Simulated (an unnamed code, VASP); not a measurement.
# Al: VASP beside the unnamed code, part 3 of 3

Aim: how closely do two programs agree when they are given the same cell, functional and k mesh?  The structure shown is the end of the VASP relaxation below.

VASP 6.6.1 and the unnamed code.

So far. Step 4 (Differences): The forces differ by 3.6 meV/Å r.m.s., which is 10.8 % of the r.m.s. force of 0.03 eV/Å (both taken over all components, held atoms included).

## 6. VASP: band structure, PBEsol

Level of this step: PBEsol; plane waves and PAW (Al) (VASP).

The same cell, functional, mesh and smearing now go to VASP, with its own data sets and cutoff.

Input file INCAR:

```
SYSTEM = Al
PREC = Normal
ENCUT = 300
EDIFF = 1E-06
NELM = 120
ISMEAR = 0
SIGMA = 0.05
LREAL = Auto
ALGO = Fast
GGA = PS
NBANDS = 60
LORBIT = 11
LWAVE = .TRUE.
LCHARG = .TRUE.
IDIPOL = 3
LDIPOL = .TRUE.
DIPOL = 0.5 0.5 0.5
LVHAR = .TRUE.
LVACPOTAV = .TRUE.
LELF = .TRUE.
NEDOS = 1500
```

Input file POSCAR:

```
Al
1.0
    2.8635066922      0.0000000000      0.0000000000
   -5.7270133843      7.0141302708      0.0000000000
    0.0000000000      0.0000000000     26.3993476966
Al
16
Direct
    0.6969805101      0.8484902556      0.7293589874
    0.5457168795      0.5228584392      0.7003043171
    0.3790052227      0.1895026113      0.6753585802
    0.2092828182      0.8546414096      0.6380715448
    0.0375900899      0.5187950445      0.6084132539
    0.8750000000      0.1875000000      0.5782806440
    0.7083333330      0.8541666670      0.5469683870
    0.5416666670      0.5208333330      0.5156561290
    0.3750000000      0.1875000000      0.4843438710
    0.2083333330      0.8541666670      0.4530316130
    0.0416666670      0.5208333330      0.4217193560
    0.8790765771      0.1895382885      0.3915867461
    0.7073838478      0.8536919244      0.3619284552
    0.5376614443      0.5188307217      0.3246414198
    0.3709497875      0.1854748938      0.2996956829
    0.2196861559      0.8598430784      0.2706410126
```

Input file KPOINTS:

```
Automatic mesh
0
Gamma
11 11 1
0 0 0
```

Input file KPOINTS_OPT:

```
Line mode
14
Line-mode
Reciprocal
  0.00000000   0.00000000   0.00000000 GAMMA
  0.50000000  -1.00000000   0.00000000 X

  0.50000000  -1.00000000   0.00000000 X
  0.50000000  -0.50000000   0.00000000 S

  0.50000000  -0.50000000   0.00000000 S
  0.00000000   0.50000000   0.00000000 Y

  0.00000000   0.50000000   0.00000000 Y
  0.00000000   0.00000000   0.00000000 GAMMA

  0.00000000   0.00000000   0.00000000 GAMMA
  0.50000000  -0.50000000   0.00000000 S
```

PAW data sets: Al (PBE family, release 64).

The run is started by

```console
> mpirun -np 4 vasp_std
```

Numbers of over 12 decimals in the logs are rounded to 6 here.

The program printed:

```text
[banner, memory and clock lines left out]
running    4 mpi-ranks, on    1 nodes
[...]
[... a notice as in an earlier step ...]

 LDA part: xc-table for (Slater+PW92), standard interpolation
 POSCAR, INCAR and KPOINTS ok, starting setup
[...]
entering main loop
       N       E                     dE             d eps       ncg     rms          rms(c)
DAV:   1     0.561152140987E+02    0.56115E+02   -0.10575E+04  4360   0.386E+02
DAV:   2    -0.588927366678E+02   -0.11501E+03   -0.10683E+03  5508   0.908E+01
DAV:   3    -0.646550166512E+02   -0.57623E+01   -0.55734E+01  5648   0.182E+01
DAV:   4    -0.648507623003E+02   -0.19575E+00   -0.19558E+00  6200   0.372E+00
[...]
RMM:  21    -0.626960286023E+02   -0.72155E-05   -0.62591E-07  5002   0.176E-03    0.146E-03
RMM:  22    -0.626960298332E+02   -0.12309E-05   -0.19013E-07  4618   0.117E-03    0.115E-03
RMM:  23    -0.626960300515E+02   -0.21824E-06   -0.57765E-08  4107   0.810E-04
|                                                                             |
[...]
1 F= -.62696030E+02 E0= -.62691914E+02  d E =-.823199E-02
 Start KPOINTS_OPT (optional k-point list driver)
k-point batch [1-36\70]
       N       E                     dE             ncg
DAV:   1     0.815839626487E+03   -0.39227E+05     4320
DAV:   2    -0.311614559769E+04   -0.39320E+04     5620
DAV:   3    -0.331903775580E+04   -0.20289E+03     5328
DAV:   4    -0.332578891865E+04   -0.67512E+01     6032
DAV:   5    -0.332595287646E+04   -0.16396E+00     5608
DAV:   6    -0.332596341180E+04   -0.10535E-01     6448
DAV:   7    -0.332596359743E+04   -0.18563E-03     5696
DAV:   8    -0.332596360905E+04   -0.11618E-04     4920
DAV:   9    -0.332596360962E+04   -0.56861E-06     3568
k-point batch [37-70\70]
       N       E                     dE             ncg
DAV:   1     0.872778670886E+03   -0.15660E+05     4112
DAV:   2    -0.269279972752E+04   -0.35656E+04     5004
DAV:   3    -0.286611540801E+04   -0.17332E+03     5248
DAV:   4    -0.287214196043E+04   -0.60266E+01     5792
DAV:   5    -0.287229736066E+04   -0.15540E+00     5680
DAV:   6    -0.287230639138E+04   -0.90307E-02     6136
DAV:   7    -0.287230653957E+04   -0.14819E-03     5744
DAV:   8    -0.287230654733E+04   -0.77587E-05     4944
DAV:   9    -0.287230654788E+04   -0.55223E-06     3648
 writing wavefunctions
```

From OUTCAR (step 6):

```text
  Total       -6.7982821     -4.3007452     -0.5397128     -0.0000000     -0.2850312     -0.0000000
  in kB      -20.5420858    -12.9953826     -1.6308277     -0.0000000     -0.8612669     -0.0000000
  external PRESSURE =     -11.7227654 kB  Pullay stress =       0.0000000 kB

 POSITION                                       TOTAL-FORCE (eV/Angst)
 -----------------------------------------------------------------------------------
     -2.86351      5.95142     19.25460        -0.000000     -0.006622     -0.000649
     -1.43175      3.66740     18.48758        -0.000000     -0.016181      0.000927
      0.00000      1.32920     17.82903        -0.000000     -0.004920     -0.022990
     -4.29526      5.99457     16.84467        -0.000000     -0.012074     -0.005707
     -2.86351      3.63890     16.06171         0.000000      0.003929     -0.020180
      1.43175      1.31515     15.26623         0.000000      0.011125      0.073203
     -2.86351      5.99124     14.43961         0.000000      0.012945     -0.063163
     -1.43175      3.65319     13.61299        -0.000000     -0.076536     -0.098064
      0.00000      1.31515     12.78636         0.000000      0.076536      0.098064
     -4.29526      5.99124     11.95974        -0.000000     -0.012945      0.063163
     -2.86351      3.65319     11.13312        -0.000000     -0.011125     -0.073203
      1.43175      1.32945     10.33763        -0.000000     -0.003929      0.020180
     -2.86351      5.98791      9.55468         0.000000      0.012074      0.005707
     -1.43175      3.63915      8.57032         0.000000      0.004920      0.022990
     -0.00000      1.30095      7.91177         0.000000      0.016181     -0.000927
     -4.29526      6.03105      7.14475         0.000000      0.006622      0.000649
 -----------------------------------------------------------------------------------
    total drift:                                0.000037     -0.000008      0.000021

  FREE ENERGIE OF THE ION-ELECTRON SYSTEM (eV)
  ---------------------------------------------------
  free  energy   TOTEN  =       -62.6960300515 eV

  energy  without entropy=      -62.6877980590  energy(sigma->0) =      -62.69191406

[... 1 part as in an earlier step ...]

[... 2 further parts left out ...]
[key lines of the parts left out:]
E-fermi :   1.9476
```

## 7. Comparison

Compared:

| quantity | unnamed code | VASP | difference |
| --- | --- | --- | --- |
| work function, lower of the two faces (eV) | 4.15 | 4.16 | 0.00 |
| work function, higher of the two faces (eV) | 4.15 | 4.16 | 0.00 |

Forces on 10 of the 16 atoms, picked by the larger force of the two programs (eV/Å; atoms numbered as in POSCAR):

| atom | unnamed code x, y, z | VASP x, y, z |
| --- | --- | --- |
| Al3 | 0.000, 0.000, -0.026 | 0.000, -0.005, -0.023 |
| Al5 | 0.000, 0.002, -0.028 | 0.000, 0.004, -0.020 |
| Al6 | 0.000, 0.008, 0.077 | 0.000, 0.011, 0.073 |
| Al7 | 0.000, 0.013, -0.062 | 0.000, 0.013, -0.063 |
| Al8 | 0.000, -0.075, -0.091 | 0.000, -0.077, -0.098 |
| Al9 | 0.000, 0.075, 0.091 | 0.000, 0.077, 0.098 |
| Al10 | 0.000, -0.013, 0.062 | 0.000, -0.013, 0.063 |
| Al11 | 0.000, -0.008, -0.077 | 0.000, -0.011, -0.073 |
| Al12 | 0.000, -0.002, 0.028 | 0.000, -0.004, 0.020 |
| Al14 | 0.000, 0.000, 0.026 | 0.000, 0.005, 0.023 |

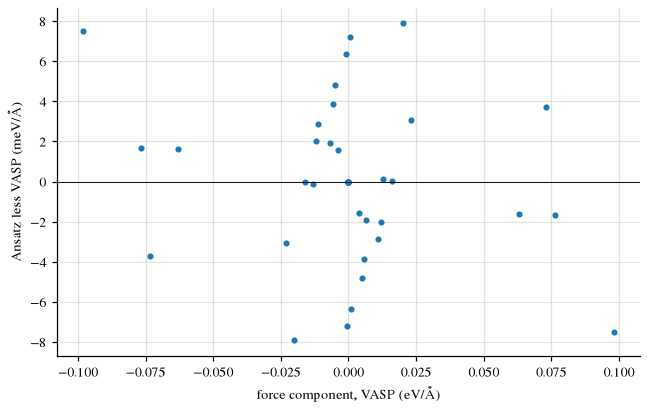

Difference of the force components against their size.

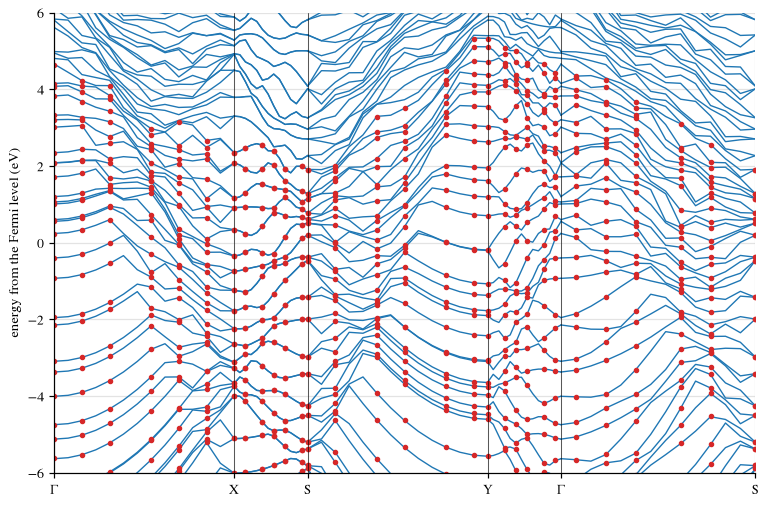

Bands from VASP (lines) and levels from the unnamed code (dots). Dots without a line are higher empty bands that the VASP plot leaves out.

The forces differ by 3.5 meV/Å r.m.s., which is 10.5 % of the r.m.s. force of 0.03 eV/Å (both taken over all components). Levels from 3 eV below to 2 eV above the Fermi level differ by 2 meV r.m.s. and 6 meV at most; each VASP level is matched to the nearest of the unnamed code, which flatters the figure a little.

## 8. Summary of results

| Property | Result |
| --- | --- |
| r.m.s. force difference (single point, PBEsol) | 3.6 meV/Å |
| r.m.s. difference of levels near the Fermi level (band structure, PBEsol) | 2.4 meV |

**Reading.** The r.m.s. force difference is 3.6 meV/Å (single point, PBEsol), within the 12 meV/Å picked in this series as the mark of a large difference. Differences of this kind measure data sets and numerical settings, not the functional's error against experiment.

[Lines on the potential files, build, host, timing and source positions are cut from VASP's logs without a mark.]

[Logs are printed without paths, hosts, clocks, repeated set-up lines and the standing remarks that a program may print on its own settings, such as how far it seeks lower states.]

[Hosts, paths, dates, database ids (printed as entryN), source tags and the programs' standing remarks are cut or masked in the printed files.]
